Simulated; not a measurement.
# Band structure of GaSe

A single layer of GaSe with a hexagonal cell, 4.8 Å from its lowest to its highest nuclei, a = 3.710 Å in the plane. The plot shows bands taken from a PBEsol calculation by the program (a plane-wave cutoff of 420 eV and 6 × 6 × 1 k-points). Dots are the computed points. Zero is the top of the valence band.

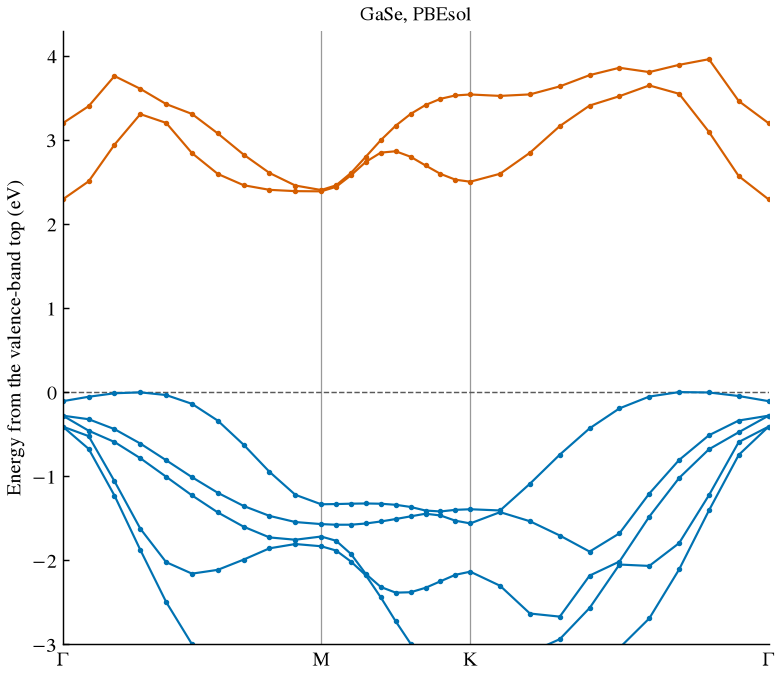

## Exercises

1. Where on the path does the valence band peak?
2. Where is the bottom of the conduction band?
3. Is the gap on this path direct, and how large is it?

## Answers

1. Between Γ and K (about 30 % of the way from Γ). Another maximum, between Γ and M (about 30 % of the way from Γ), lies only 3 meV lower.
2. At Γ.
3. Indirect, 2.29 eV; the smallest vertical gap is 2.40 eV.

Gaps from PBEsol tend to fall short of measured ones, often by a third or more. Spin–orbit coupling isn't included.

The run (SCF and bands, PBEsol, GaSe, 4 atoms, k-mesh 6×6×1, cutoff 420 eV) took 5.5 s on 8 threads of Arm Neoverse V1, shared host.
